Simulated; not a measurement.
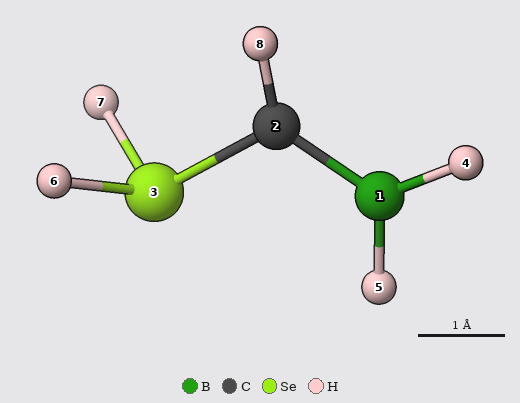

Fig. 1: The input geometry (ball-and-stick view, seen at a tilt; atoms are numbered from 1 in the order of the input). Bond lengths as drawn: B–C 1.46 Å, B–H 1.20 Å, C–H 1.08 Å, C–Se 1.84 Å and H–Se 1.50 Å.

## Single-point calculation, with input and output: CH5BSe

- system: CH5BSe
- method: RKS PBE0-D4/def2-TZVPP

The geometry comes from this level: PBE0-D4/def2-TZVP.

## Input file
```yaml
crystal:
  periodic: [false, false, false]
  atoms:
    - {symbol: B, position_ang: [-1.137681, -0.270555, -0.832704]}
    - {symbol: C, position_ang: [-0.046174, -0.464909, 0.122647]}
    - {symbol: Se, position_ang: [1.006477, 1.025715, 0.333712]}
    - {symbol: H, position_ang: [-1.900406, -1.167796, -1.062877]}
    - {symbol: H, position_ang: [-1.278761, 0.786131, -1.392876]}
    - {symbol: H, position_ang: [1.197628, 1.222791, 1.805261]}
    - {symbol: H, position_ang: [2.430717, 0.570049, 0.265156]}
    - {symbol: H, position_ang: [0.239971, -1.323769, 0.715385]}
basis:
  gaussian: {orbitals: def2-TZVPP}
hamiltonian: {xc: pbe0, dispersion: d4}
output: {orbitals: {seedname: orbitals}}
```

Machine: 2 threads of Arm Neoverse V2, 23 GiB of memory available, shared host.

Launched with:
```bash
dft run in.yaml --threads 2 --pin off --events-out ev --progress --plain --max-ram 4352MiB
```

## The program's output
```
Functional definition: PBE0
  name "PBE0"
  cite "Adamo & Barone, J. Chem. Phys. 110, 6158 (1999) doi:10.1063/1.478522"
  cite "Perdew, Burke & Ernzerhof, Phys. Rev. Lett. 77, 3865 (1996) doi:10.1103/PhysRevLett.77.3865"
  parent pbe
  parameter a = 0.25
  parameter kappa = 0.804
  parameter beta = 0.06672455060314922
  exchange = (1 - a)*pbe_x(kappa = kappa, mu = beta*pi^2/3) + a*exact_x
  correlation = pbe_c(beta = beta)
1056 factors; their error is unknown
mean field evaluation 1: about -67123.6911 eV, gradient 5.7e1 eV
mean field evaluation 2: about -67087.3665 eV, gradient 1.2e2 eV
mean field evaluation 4: about -67132.0787 eV, gradient 2.9e0 eV
mean field evaluation 8: about -67132.5134 eV, gradient 4.8e-1 eV
mean field evaluation 16: about -67132.5137 eV, gradient 4.9e-5 eV
mean field -67132.51366655 eV, -2467.0743731936 hartree, gradient 4.9e-5 eV, S^2 0.000000; 0 other end points of the search recorded, 0 dependent functions left out
reference -67132.51369808 eV, -2467.0743743525 hartree; 25, 25 occupied and 155, 155 virtual orbitals, 1056 factors
Total energy: -67132.63059558 eV, -2467.0786702563 hartree
```

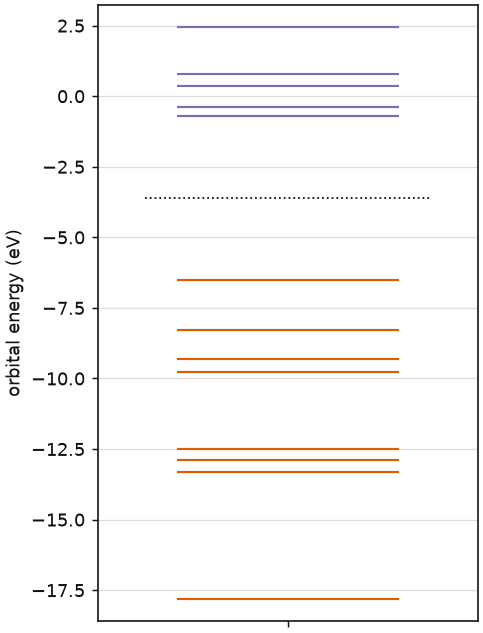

Fig. 2: Orbital energies near the frontier; the dotted line parts filled from empty levels, and levels within 0.02 eV of each other stand side by side. Highest filled −6.51 eV, lowest empty −0.69 eV, 5.82 eV apart.

## Summary

| quantity | value |
| --- | --- |
| outcome | converged |
| total energy | −67132.6306 eV |
| mean-field energy | −67132.5137 eV |
| dispersion energy | −0.1169 eV |
| SCF solution under orbital rotations | stable |
| HOMO | −6.51 eV |
| LUMO | −0.69 eV |
| wall time | 2.2 s (CPU time 4.3 s) |
| peak memory | 0.37 GiB |
